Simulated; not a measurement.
# K vacancy in KTaO₃: how the atoms around it move

A K vacancy in KTaO₃, a crystal with space group Pm3̄m: charge state −1, in a supercell of 39 atoms. The atoms were relaxed with LDA.

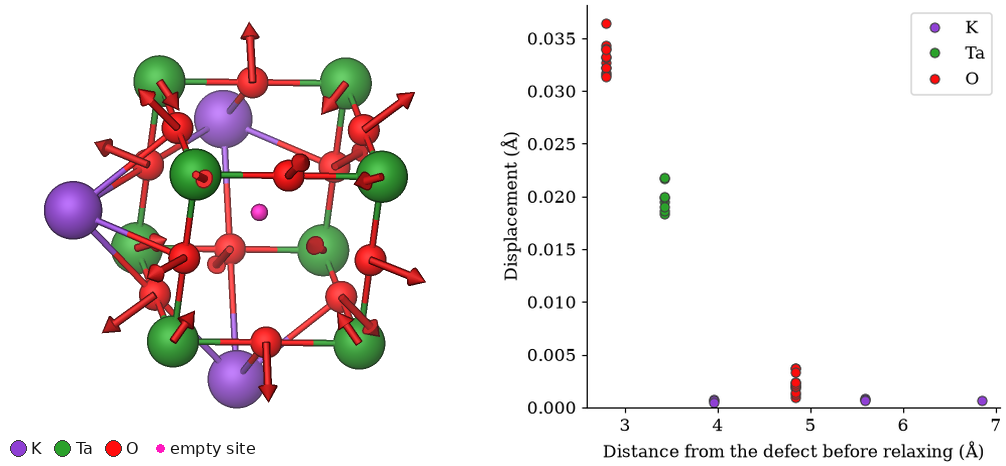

Left: the surroundings of the defect before relaxing, with arrows 41 times as long as the displacements. Right: how far each atom moves.

The nearest neighbours of the empty site are twelve O. Their distance from it grows from 2.79 to 2.83 Å on average. The largest displacement is 0.04 Å; beyond 4.0 Å, half the shortest distance between a defect and its periodic image, no atom moves by more than 0.01 Å.

Run time: 57 s on 2 threads of Arm Neoverse N1, shared host (relaxation of atoms, LDA, K7Ta8O24, 39 atoms, charge -1, k-mesh 1×1×1, cutoff 420 eV).
